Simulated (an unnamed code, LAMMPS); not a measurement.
**What do other settings change for glassy 54P2O5-23K2O-23MgO (mol %) (64 atoms)?**

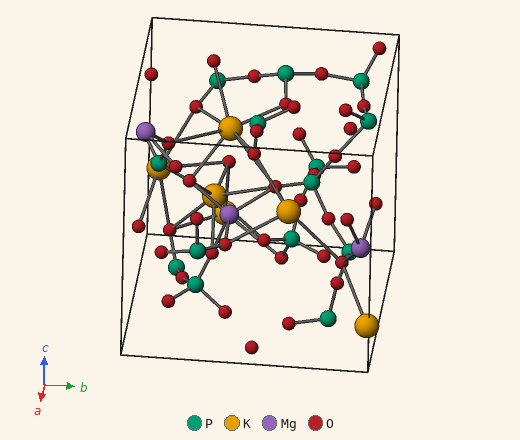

The cell (phosphorus teal, potassium orange, magnesium purple, oxygen red). Bonds to atoms that aren't drawn are left out. Some periodic images of atoms are drawn too.

Density of this cell: 2.55 g/cm³. The cell holds 64 atoms: 14 P, 6 K, 3 Mg and 41 O. Cell: a = 9.687 Å, b = 9.687 Å, c = 9.687 Å, α = 90.0°, β = 90.0°, γ = 90.0°. 64 atoms (14 P, 6 K, 3 Mg, 41 O) placed at random at 2.49 g/cm³, melted at 4000 K for 10 ps at fixed volume with the Morse and Coulomb pair potential with partial charges (Pedone, Malavasi, Menziani, Cormack and Segre, J. Phys. Chem. B 110, 11780 (2006)). Quenched from 4000 K to 300 K at 6 K/ps and fixed volume, held 10 ps at zero pressure, then minimised at fixed cell.

Geometry: as built.

Reference run: Kohn-Sham DFT, PBE, PAW (set soft_2), plane waves (unnamed code), cutoff 420 eV, Γ point, fixed occupations.

| Quantity | Value |
| --- | --- |
| r.m.s. force component | 1.335 eV/Å |
| pressure | 3.128 GPa |
| gap (highest filled to lowest empty level) | 2.224 eV |
| SCF cycles | 9 |
| time | 12 s on 4 threads of Arm Neoverse V1, shared host |

Variants, in no order:
A. support functions low
B. functional revPBE
C. k-mesh 2×2×2
D. r2SCAN+rVV10 (500 eV)

Q: Order the variants from the smallest to the largest r.m.s. change of the forces.

A, C, B, D.

```csv
variant,"Δ force, r.m.s. (meV/Å)",share of r.m.s. force (%)
A. support functions low,0.912,0.0683
C. k-mesh 2×2×2,9.41,0.705
B. functional revPBE,49.5,3.70
D. r2SCAN+rVV10 (500 eV),221,16.6
```

[Logs are printed without paths, hosts, clocks, repeated set-up lines and the standing remarks that a program may print on its own settings, such as how far it seeks lower states.]

[Hosts, paths, dates, database ids (printed as entryN), source tags and the programs' standing remarks are cut or masked in the printed files.]
